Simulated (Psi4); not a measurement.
# OCS (carbonyl sulfide), step by step

We compute a geometry optimisation (TPSS-D3(BJ)/def2-SVP), then vibrational wavenumbers, then the energy (CCSD(T)/cc-pVTZ) of OCS (carbonyl sulfide). 

The results are computed with Psi4 1.11.

**Measured values to compare with.**

From NIST CCCBDB, for the gas: dipole moment 0.71 D.

How close the calculation comes is told below.

### 1 Starting point

The species is OCS (3 atoms), meant as a singlet with charge 0. SMILES: `O=C=S`. Geometry: relaxed at PBE0-D4/def2-TZVP. The run starts from this shape.

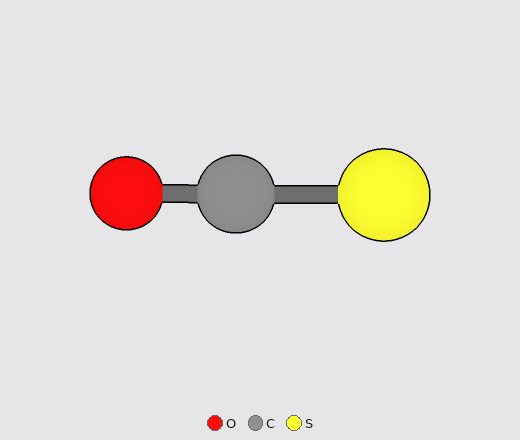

The structure, seen from a chosen angle (oxygen red, carbon grey, sulfur yellow).

### 2 A geometry optimisation at TPSS-D3(BJ)/def2-SVP (density fitting) (run 1)

Input file run.py:

```python
import psi4

psi4.set_memory('1600 MB')
psi4.set_num_threads(1)
psi4.core.set_output_file('run.log', False)

m = psi4.geometry("""
0 1
O      1.74230859     1.29334746     1.10010406
C      0.18281211     0.13568234     0.11542447
S     -1.92510180    -1.42902979    -1.21552854
units bohr
symmetry c1
""")

psi4.set_options({
    'basis': 'def2-SVP',
    'geom_maxiter': 60,
})

E, wfn = psi4.optimize("TPSS-D3BJ2B", return_wfn=True)
print('E =', round(E, 9))
m.save_xyz_file('final.xyz', False)
```

The run is started by

```sh
$ python run.py
```

run.log:

```text
[...]
  Running in c1 symmetry.
[...]
  Nuclear repulsion =   79.654995880865258
[...]
  Multiplicity = 1
[...]
  Nalpha       = 15
  Nbeta        = 15
[...]
    Number of basis functions: 46
[...]
   @DF-RKS iter   1:  -511.22971700853265   -4.13546e-02   1.21779e-02 DIIS/ADIIS
[...]
   @DF-RKS iter   7:  -511.37639726598195    1.70530e-13   3.16743e-09 DIIS
[...]
  @DF-RKS Final Energy:  -511.37639726598195
   => Energetics <=
    Nuclear Repulsion Energy =             78.6636769875881612
    One-Electron Energy =                -859.6467880312814032
    Two-Electron Energy =                 309.2646190906494326
    DFT Exchange-Correlation Energy =     -39.6558127412085994
    Empirical Dispersion Energy =          -0.0020925717295392
    VV10 Nonlocal Energy =                  0.0000000000000000
    Total Energy =                       -511.3763972659819501
[...]
 Multipole Moments:
 ------------------------------------------------------------------------------------
     Multipole            Electronic (a.u.)      Nuclear  (a.u.)        Total (a.u.)
 ------------------------------------------------------------------------------------
 L = 1.  Multiply by 2.5417464519 to convert [e a0] to [Debye]
 Dipole X            :         -0.0000002            0.0000000           -0.0000001
 Dipole Y            :         -0.0000000            0.0000000           -0.0000000
 Dipole Z            :         -0.1768350           -0.0194718           -0.1963068
 Magnitude           :                                                    0.1963068
[...]
  -Total Gradient:
     Atom            X                  Y                   Z
    ------   -----------------  -----------------  -----------------
       1        0.000000067609     0.000000000000    -0.000073932932
       2       -0.000000118520    -0.000000000000     0.000122677890
       3        0.000000050636     0.000000000000    -0.000054487250
[...]
    Final optimized geometry and variables:
    Molecular point group: c1
    Full point group: C_inf_v
    Geometry (in Bohr), charge = 0, multiplicity = 1:
    O           -0.000001693544    -0.000000000001     3.207411119797
    C           -0.000001693544    -0.000000000002     0.995959392855
    S            0.000001482876     0.000000000001    -1.978407322448
[...]
```

Standard output:

```text
Some dependencies such as QCElemental have not yet finished migration to pydantic v2. If issues are encountered please downgrade pydantic or upgrade QCElemental as appropriate
Optimizer: Optimization complete!
E = -511.376397266
```

It took 24 s on 1 thread of Intel Xeon Platinum 8375C at 2.90GHz (Ice Lake), shared host; peak memory 0.41 GiB.

Step by step:

| step | energy from the first frame kept (eV) | largest force (eV/Å) |
| --- | --- | --- |
| 0 | 0.0000 | 2.0029 |
| 1 | -0.0246 | 0.2555 |
| 2 | -0.0249 | 0.0324 |
| 3 | -0.0249 | 0.0063 |

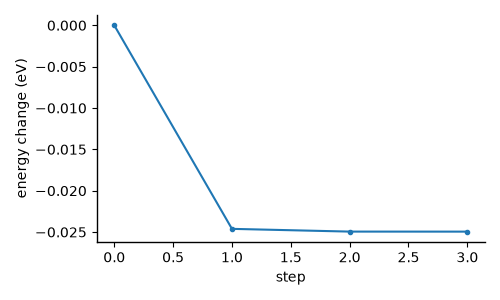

Energy along the run.

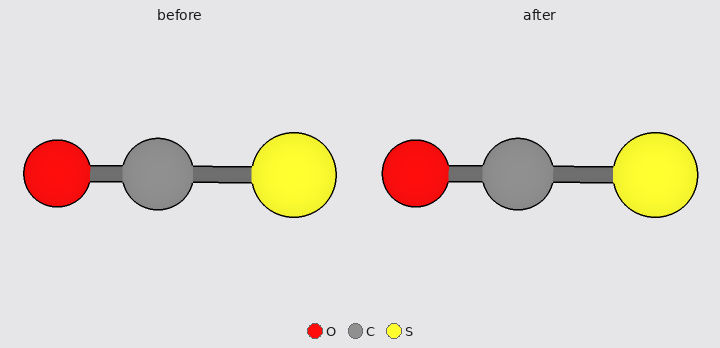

Before and after, at one scale.

After the run. Bond lengths: O1–C2 1.170 Å, C2–S3 1.574 Å. Angles: O1–C2–S3 180.0°.

### 3 Vibrational wavenumbers at TPSS-D3(BJ)/def2-SVP (density fitting) (run 2)

Input file cos.dat:

```
memory 1.6 GB

molecule {
  0 1
  O      0.000000     0.000000    -1.304823
  C      0.000000     0.000000    -0.134572
  S      0.000000     0.000000     1.439395
  symmetry c1
}

set {
  basis                      def2-SVP
  t                          298.15
  rotational_symmetry_number 1
}

e, wfn = frequencies('tpss-d3(bj)', return_wfn=True)
```

The run is started by

```sh
$ psi4 -n 1 cos.dat cos.out
```

cos.out:

```text
[...]
  Running in c1 symmetry.
[...]
  Nuclear repulsion =   78.663647907016625
[...]
  Multiplicity = 1
[...]
  Nalpha       = 15
  Nbeta        = 15
[...]
    Number of basis functions: 46
[...]
   @DF-RKS iter   1:  -511.23724090690530   -9.47095e-02   1.19154e-02 DIIS/ADIIS
[...]
   @DF-RKS iter  11:  -511.37639608484756   -8.01492e-12   1.03668e-09 DIIS
[...]
  @DF-RKS Final Energy:  -511.37639608484756
   => Energetics <=
    Nuclear Repulsion Energy =             78.6721522240118531
    One-Electron Energy =                -859.6646257391226982
    Two-Electron Energy =                 309.2739339061449755
    DFT Exchange-Correlation Energy =     -39.6557638558106760
    Empirical Dispersion Energy =          -0.0020926200709634
    VV10 Nonlocal Energy =                  0.0000000000000000
    Total Energy =                       -511.3763960848475563
[...]
 Multipole Moments:
 ------------------------------------------------------------------------------------
     Multipole            Electronic (a.u.)      Nuclear  (a.u.)        Total (a.u.)
 ------------------------------------------------------------------------------------
 L = 1.  Multiply by 2.5417464519 to convert [e a0] to [Debye]
 Dipole X            :         -0.0000000            0.0000000           -0.0000000
 Dipole Y            :          0.0000000            0.0000000            0.0000000
 Dipole Z            :          0.1799017            0.0194654            0.1993671
 Magnitude           :                                                    0.1993671
[...]
  -Total Gradient:
     Atom            X                  Y                   Z
    ------   -----------------  -----------------  -----------------
       1        0.000000000000    -0.000000000000    -0.001101052746
       2        0.000000000000    -0.000000000000     0.001815124180
       3       -0.000000000000    -0.000000000000    -0.000707886840
[...]
  ==> Harmonic Vibrational Analysis <==
[...]
  Freq [cm^-1]                 502.9831            502.9833            876.3180
[...]
  IR activ [km/mol]             4.4228              4.4228              3.6107
[...]
  Freq [cm^-1]                2107.2996
[...]
  IR activ [km/mol]            551.8885
[...]
  Total E_0, Enthalpy at 0 [K]                                                         -511.36730832 [Eh]
[...]
  Total H, Enthalpy at  298.15 [K]                                                     -511.36350046 [Eh]
[...]
  Total G, Gibbs energy at  298.15 [K]                                                 -511.38984090 [Eh]
[...]
```

On the terminal:

```text
Warning: used thermodynamics relations inappropriate for low-frequency modes: ['502.9831' '502.9833']
```

Run time: 79 s. Hardware: 1 thread of Intel Xeon Platinum 8375C at 2.90GHz (Ice Lake), shared host; peak memory 0.41 GiB.

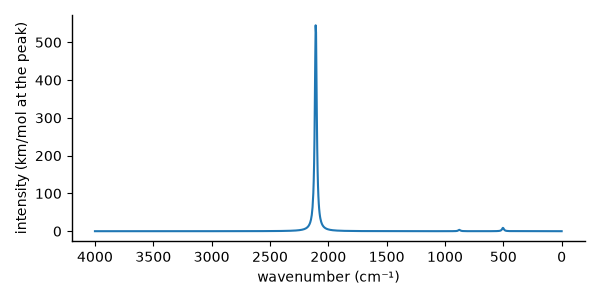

Harmonic infrared spectrum, unscaled, lines broadened by 10 cm⁻¹.

### 4 A single-point energy at CCSD(T)/cc-pVTZ (run 3)

Input file job.in:

```
memory 1.6 GB

molecule {
  0 1
  O      0.937675     0.696070     0.592054
  C      0.099584     0.073928     0.062877
  S     -1.027634    -0.762842    -0.648859
  symmetry c1
}

set {
  basis       cc-pVTZ
  reference   rhf
  scf_type    pk
  freeze_core true
}

e_tot, wfn = energy('ccsd(t)', return_wfn=True)
```

The run is started by

```sh
$ psi4 -n 1 job.in job.out
```

job.out:

```text
[...]
  Running in c1 symmetry.
[...]
  Nuclear repulsion =   78.663666025505634
[...]
  Multiplicity = 1
[...]
  Nalpha       = 15
  Nbeta        = 15
[...]
    Number of basis functions: 94
[...]
   @RHF iter   1:  -510.27477776639961   -6.36863e-01   4.16059e-03 DIIS/ADIIS
[...]
   @RHF iter  11:  -510.33690802852982   -1.15392e-11   4.50345e-09 DIIS
[...]
    Orbital Energies [Eh]
    ---------------------
    Doubly Occupied:
       1A    -91.992344     2A    -20.658927     3A    -11.442225
       4A     -8.996155     5A     -6.677616     6A     -6.674867
       7A     -6.674867     8A     -1.497368     9A     -1.087212
      10A     -0.777284    11A     -0.653811    12A     -0.653811
      13A     -0.635819    14A     -0.420042    15A     -0.420042
[...]
  @RHF Final Energy:  -510.33690802852982
   => Energetics <=
    Nuclear Repulsion Energy =             78.6636660255056341
    One-Electron Energy =                -859.4763669710495151
    Two-Electron Energy =                 270.4757929170140187
    Total Energy =                       -510.3369080285298196
[...]
 Multipole Moments:
 ------------------------------------------------------------------------------------
     Multipole            Electronic (a.u.)      Nuclear  (a.u.)        Total (a.u.)
 ------------------------------------------------------------------------------------
 L = 1.  Multiply by 2.5417464519 to convert [e a0] to [Debye]
 Dipole X            :         -0.0000000            0.0000000           -0.0000000
 Dipole Y            :          0.0000003           -0.0000000            0.0000003
 Dipole Z            :         -0.2722836           -0.0194718           -0.2917554
 Magnitude           :                                                    0.2917554
[...]
      * MP2 total energy                      = -510.885091896670474
[...]
      * CCSD total energy                     = -510.886910392845607
[...]
      * CCSD(T) total energy                  = -510.918664934937055
[...]
```

Run time: 48 s. Hardware: 1 thread of Intel Xeon Platinum 8375C at 2.90GHz (Ice Lake), shared host; peak memory 0.78 GiB.

### 5 Summary of results

| quantity | value |
| --- | --- |
| run 1, TPSS-D3(BJ)/def2-SVP: total energy at the end | -511.37640 Eh |
| run 1, TPSS-D3(BJ)/def2-SVP: dipole moment | 0.50 D |
| run 1, TPSS-D3(BJ)/def2-SVP: HOMO energy | -7.46 eV |
| run 1, TPSS-D3(BJ)/def2-SVP: LUMO energy | -1.61 eV |
| run 1, TPSS-D3(BJ)/def2-SVP: HOMO–LUMO gap | 5.84 eV |
| run 1, TPSS-D3(BJ)/def2-SVP: dispersion energy | -5.49 kJ/mol |
| run 2, TPSS-D3(BJ)/def2-SVP: lowest harmonic wavenumber | 503 cm⁻¹ |
| run 2, TPSS-D3(BJ)/def2-SVP: highest harmonic wavenumber | 2107 cm⁻¹ |
| run 2, TPSS-D3(BJ)/def2-SVP: zero-point energy | 23.9 kJ/mol |
| run 2, TPSS-D3(BJ)/def2-SVP: ideal-gas entropy at 298.15 K (symmetry number 1 as used) | 55.4 cal/(mol K) |
| run 3, CCSD(T)/cc-pVTZ: total energy | -510.91866 Eh |
| run 3, CCSD(T)/cc-pVTZ: HOMO energy (Hartree–Fock orbitals) | -11.43 eV |
| run 3, CCSD(T)/cc-pVTZ: LUMO energy (Hartree–Fock orbitals) | 3.01 eV |
| run 3, CCSD(T)/cc-pVTZ: HOMO–LUMO gap (Hartree–Fock orbitals) | 14.44 eV |
| run 3, CCSD(T)/cc-pVTZ: correlation energy (7 core orbitals frozen) | -581.8 mEh |
| run 3, CCSD(T)/cc-pVTZ: (T) correction | -31.75 mEh |
| run 3, CCSD(T)/cc-pVTZ: T1 diagnostic | 0.020 |

In words: The optimisation (run 1, TPSS-D3(BJ)/def2-SVP) took 4 steps and changed the energy by -0.025 eV. All 4 modes (run 2, TPSS-D3(BJ)/def2-SVP) are real, so the shape is a minimum at this level. At TPSS-D3(BJ)/def2-SVP: Experiment gives 0.71 D for the dipole moment (NIST CCCBDB), so the computed value is 0.21 D (30 %) too low. The triples (run 3, CCSD(T)/cc-pVTZ) make up 5.5 % of the correlation energy.
